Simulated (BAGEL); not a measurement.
**C3H4O (cyclopropanone) at B3LYP/6-311+G(d,p) (density fitting with cc-pvqz-jkfit)**

What is the energy change on altering one bond length of C3H4O (cyclopropanone) at B3LYP/6-311+G** (density fitting with cc-pvqz-jkfit)? 

Program for the calculation: BAGEL 1.2.2.

2 further runs of the same task are left out: 2 set aside as unsound or not needed.

**Measured values to compare with.**

NIST CCCBDB quotes, for the gas: dipole moment 2.67 D.

How close the calculation comes is told below.

### 1 The structure to begin with

C3H4O has 8 atoms, charge 0, and is taken as a singlet. As SMILES, `O=C1CC1`. The shape is that of a PBE0-D4/def2-TZVP optimisation.

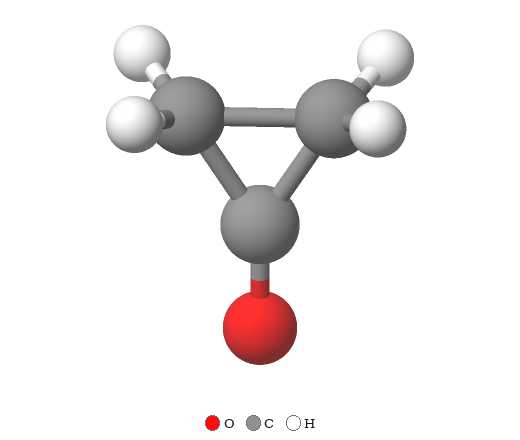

The structure, seen from a chosen angle (oxygen red, carbon grey, hydrogen white).

### 2 A single-point energy at B3LYP/6-311+G(d,p) (density fitting with cc-pvqz-jkfit)

calc.json

```json
{ "bagel" : [

{
  "title" : "molecule",
  "basis" : "6-311+gss.json",
  "df_basis" : "cc-pvqz-jkfit",
  "angstrom" : "true",
  "geometry" : [
    { "atom" : "O", "xyz" : [   -1.866360,    0.508710,    0.864370 ] },
    { "atom" : "C", "xyz" : [   -0.817550,    0.222830,    0.378650 ] },
    { "atom" : "C", "xyz" : [    0.531030,    0.648400,    0.010540 ] },
    { "atom" : "C", "xyz" : [    0.011210,   -0.796200,   -0.261680 ] },
    { "atom" : "H", "xyz" : [    0.656030,    1.307070,   -0.842670 ] },
    { "atom" : "H", "xyz" : [    1.269970,    0.777560,    0.794590 ] },
    { "atom" : "H", "xyz" : [   -0.199200,   -1.069440,   -1.290510 ] },
    { "atom" : "H", "xyz" : [    0.414850,   -1.598930,    0.346710 ] }
  ]
},
{ "title" : "ks", "xc_func" : "b3lyp" },
{ "title" : "print", "file" : "orbitals.molden", "orbitals" : "true" }

]}
```

The basis set 6-311+G** is read from a file made from the Basis Set Exchange's data (not shown).

Launch:

```console
BAGEL_NUM_THREADS=1 BAGEL calc.json > calc.out
```

The log of the run:

```text
* using 1 threads per process

  ===============================================================
  ===============================================================

  *** Geometry ***

  { "atom" : "O", "xyz" : [     -3.526909,      0.961323,      1.633423 ] },
  { "atom" : "C", "xyz" : [     -1.544946,      0.421088,      0.715545 ] },
  { "atom" : "C", "xyz" : [      1.003501,      1.225298,      0.019918 ] },
  { "atom" : "C", "xyz" : [      0.021184,     -1.504600,     -0.494504 ] },
  { "atom" : "H", "xyz" : [      1.239717,      2.470004,     -1.592416 ] },
  { "atom" : "H", "xyz" : [      2.399895,      1.469375,      1.501557 ] },
  { "atom" : "H", "xyz" : [     -0.376433,     -2.020949,     -2.438710 ] },
  { "atom" : "H", "xyz" : [      0.783953,     -3.021540,      0.655187 ] },

  Number of auxiliary basis functions:      628

  Since a DF basis is specified, we compute 2- and 3-index integrals:
    o Being stored without compression. Storage requirement is 0.063 GB

  Number of basis functions:      112
  Number of electrons      :       30

    * METHOD: MOLECULE                             0.38

  *** Kohn-Sham DFT ***

    * Removing 14993 points whose weight is below 1.00e-10
    * Grid points: 104255

  === Nuclear Repulsion ===
   109.3227153281

       - DIIS with orbital gradients will be used.

  === KS iteration (b3lyp / 6-311+gss.json) ===
      0       -147.58734161          0.18711888           0.39
      1       -154.14610437          0.14085265           0.39
      2       -129.49267843          0.22208571           0.39
      3       -175.87297124          0.15134692           0.39
      4       -186.45096731          0.10031867           0.39
      5       -189.89738747          0.07093825           0.39
      6       -188.40553756          0.08817127           0.39
      7       -176.69671601          0.12197504           0.39
      8       -191.42609255          0.03352359           0.39
      9       -191.51403235          0.03750038           0.39
     10       -191.91799189          0.00744001           0.38
     11       -191.93511056          0.00375346           0.38
     12       -191.93915241          0.00189042           0.39
     13       -191.94028860          0.00048213           0.39
     14       -191.94036155          0.00008923           0.38
     15       -191.94036309          0.00005490           0.38
     16       -191.94036408          0.00000391           0.37
     17       -191.94036408          0.00000131           0.39
     18       -191.94036408          0.00000106           0.39
     19       -191.94036408          0.00000042           0.39
     20       -191.94036408          0.00000006           0.39
     21       -191.94036408          0.00000002           0.38
     22       -191.94036408          0.00000001           0.38
    * SCF iteration converged.

    * Permanent dipole moment:
           (   -1.053447,     0.287139,     0.487875) a.u.

    * METHOD: KS                                   9.40

    * METHOD: PRINT                                0.02

  ===============================================================
```

Run time: 10 s. Hardware: 1 thread of Arm Neoverse V2, shared host; peak memory 0.55 GiB.

### 3 The distorted shape at the same level

calc.json

```json
{ "bagel": [

{
  "title": "molecule",
  "basis": "6-311+gss.json",
  "df_basis": "cc-pvqz-jkfit",
  "angstrom": true,
  "geometry": [
    { "atom": "O", "xyz": [      -3.124900,       0.851757,       1.447219 ] },
    { "atom": "C", "xyz": [      -0.817550,       0.222830,       0.378650 ] },
    { "atom": "C", "xyz": [       0.531030,       0.648400,       0.010540 ] },
    { "atom": "C", "xyz": [       0.011210,      -0.796200,      -0.261680 ] },
    { "atom": "H", "xyz": [       0.656030,       1.307070,      -0.842670 ] },
    { "atom": "H", "xyz": [       1.269970,       0.777560,       0.794590 ] },
    { "atom": "H", "xyz": [      -0.199200,      -1.069440,      -1.290510 ] },
    { "atom": "H", "xyz": [       0.414850,      -1.598930,       0.346710 ] }
  ]
},

{
  "title": "ks",
  "xc_func": "b3lyp"
},

{
  "title": "print",
  "file": "orbitals.molden",
  "orbitals": true
}

]}
```

The basis set 6-311+G** is read from a file made from the Basis Set Exchange's data (not shown).

Launch:

```console
BAGEL_NUM_THREADS=1 BAGEL calc.json > calc.out
```

The log of the run:

```text
* using 1 threads per process

  ===============================================================
  ===============================================================

  *** Geometry ***

  { "atom" : "O", "xyz" : [     -5.905205,      1.609587,      2.734848 ] },
  { "atom" : "C", "xyz" : [     -1.544946,      0.421088,      0.715545 ] },
  { "atom" : "C", "xyz" : [      1.003501,      1.225298,      0.019918 ] },
  { "atom" : "C", "xyz" : [      0.021184,     -1.504600,     -0.494504 ] },
  { "atom" : "H", "xyz" : [      1.239717,      2.470004,     -1.592416 ] },
  { "atom" : "H", "xyz" : [      2.399895,      1.469375,      1.501557 ] },
  { "atom" : "H", "xyz" : [     -0.376433,     -2.020949,     -2.438710 ] },
  { "atom" : "H", "xyz" : [      0.783953,     -3.021540,      0.655187 ] },

  Number of auxiliary basis functions:      628

  Since a DF basis is specified, we compute 2- and 3-index integrals:
    o Being stored without compression. Storage requirement is 0.063 GB

  Number of basis functions:      112
  Number of electrons      :       30

    * METHOD: MOLECULE                             0.38

  *** Kohn-Sham DFT ***

    * Removing 13665 points whose weight is below 1.00e-10
    * Grid points: 105583

  === Nuclear Repulsion ===
    89.1026875166

       - DIIS with orbital gradients will be used.

  === KS iteration (b3lyp / 6-311+gss.json) ===
      0       -157.39176453          0.18383849           0.41
      1       -160.30992318          0.13239453           0.40
      2       -167.25732858          0.16248421           0.40
      3       -185.90233163          0.10541451           0.39
      4       -184.57189304          0.10507572           0.40
      5       -184.58174470          0.09896581           0.41
      6       -187.76795928          0.08674773           0.40
      7       -184.35182260          0.05263520           0.41
      8       -187.74721707          0.07347232           0.40
      9       -188.24999182          0.06408540           0.40
     10       -189.00529479          0.05752272           0.40
     11       -189.21225578          0.05620908           0.40
     12       -189.29856336          0.05403761           0.46
     13       -175.07325990          0.06615562           0.47
     14       -188.95952006          0.06258825           0.46
     15       -188.44155678          0.06986859           0.45
     16       -184.63922317          0.08650990           0.44
     17       -187.32426577          0.08256843           0.45
     18       -184.29233855          0.08970675           0.44
     19       -174.53686042          0.07277231           0.41
     20       -184.42338074          0.08760920           0.41
     21       -184.10304899          0.08978269           0.40
     22       -183.28110411          0.09866324           0.40
     23       -183.15264126          0.09737269           0.39
     24       -182.85888865          0.09927123           0.38
     25       -165.75028355          0.13815819           0.39
     26       -191.26833256          0.03082169           0.39
[... 19 lines of this table left out ...]
     46       -191.62116612          0.00000432           0.47
     47       -191.62116628          0.00000363           0.47
     48       -191.62116633          0.00000331           0.46
     49       -191.62116639          0.00000099           0.47
     50       -191.62116640          0.00000034           0.47
     51       -191.62116640          0.00000029           0.47
     52       -191.62116640          0.00000013           0.47
     53       -191.62116640          0.00000008           0.47
     54       -191.62116640          0.00000009           0.47
     55       -191.62116640          0.00000003           0.47
     56       -191.62116640          0.00000002           0.47
     57       -191.62116640          0.00000001           0.47
     58       -191.62116640          0.00000001           0.47
    * SCF iteration converged.

    * Permanent dipole moment:
           (   -2.462170,     0.671110,     1.140286) a.u.

    * METHOD: KS                                  25.47

    * METHOD: PRINT                                0.02

  ===============================================================
```

Run time: 26 s. Hardware: 1 thread of Arm Neoverse V2, shared host; peak memory 0.55 GiB.

### 4 What came out

Level: B3LYP/6-311+G** (density fitting with cc-pvqz-jkfit).

```
                                                         quantity          value
                                        first shape: total energy  -191.94036 Eh
                                       first shape: dipole moment         3.04 D
                                         first shape: HOMO energy       -6.81 eV
                                         first shape: LUMO energy       -1.27 eV
                                       first shape: HOMO–LUMO gap        5.53 eV
                                    distorted shape: total energy  -191.62117 Eh
                                   distorted shape: dipole moment         7.10 D
                                     distorted shape: HOMO energy       -6.94 eV
                                     distorted shape: LUMO energy       -4.51 eV
                                   distorted shape: HOMO–LUMO gap        2.43 eV
energy change with the O1–C2 bond stretched from 1.191 to 2.619 Å       8.686 eV
```

**Reading.** One bond (distorted shape) is far stretched, which a spin-restricted single reference describes badly; a broken-symmetry solution may lie lower. With the O1–C2 bond stretched from 1.191 to 2.619 Å the energy rises by 8.69 eV (838 kJ/mol). The first shape isn't relaxed at this level, so the change isn't measured from a minimum. A restricted reference can't describe the breaking bond well at this length. The measured dipole moment is 2.67 D (NIST CCCBDB); the computed value is 0.37 D (14 %) too high.
